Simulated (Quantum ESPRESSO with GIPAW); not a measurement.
# ⁸⁹Y powder pattern of Y₂SiO₅ at rest

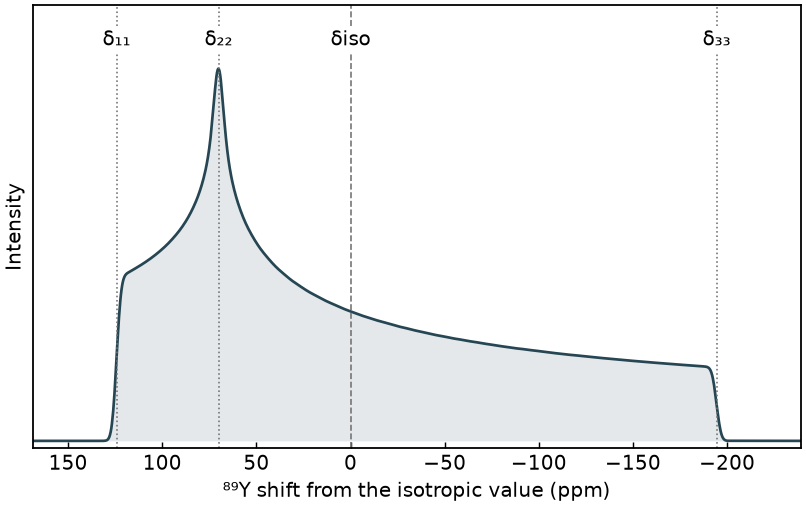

Y₂SiO₅ (space group P2₁/c, No. 14). Shieldings were computed by the GIPAW method with LDA in Quantum ESPRESSO, after the atoms had been relaxed with PBEsol in the given cell. The plot shows what one of the Y sites, Y(1), would give in a powder that doesn't spin, from the shielding tensor alone; couplings to other nuclei are left out, and 4.6 ppm of broadening is added. No reference line is used, so all values count from the isotropic shift.

Y(1) has seven O at 2.22 to 2.52 Å. The pattern's two ends give δ₁₁ = 124.3 ppm and δ₃₃ = −194.4 ppm, its peak δ₂₂ = 70.1 ppm. The span is 318.7 ppm and the skew 0.66. Fast spinning at the magic angle would gather all this into one line at zero, the mean of the three.

Wall times in the study that this comes from, which may hold more runs than are used here (LDA, Y2SiO5, 32 atoms, k-mesh 2×2×2, cutoff 55 Ry), all on 4 MPI ranks of Arm Neoverse V1, shared host:

| program | run | wall time |
| --- | --- | --- |
| Quantum ESPRESSO's pw.x | SCF | 3.1 min |
| Quantum ESPRESSO's gipaw.x | NMR shieldings | 35 min |

Each time is that of one step. Some steps read the files of earlier runs, which need not all be listed here.

[This study's Quantum ESPRESSO runs used a patched development version (8.0dev).]
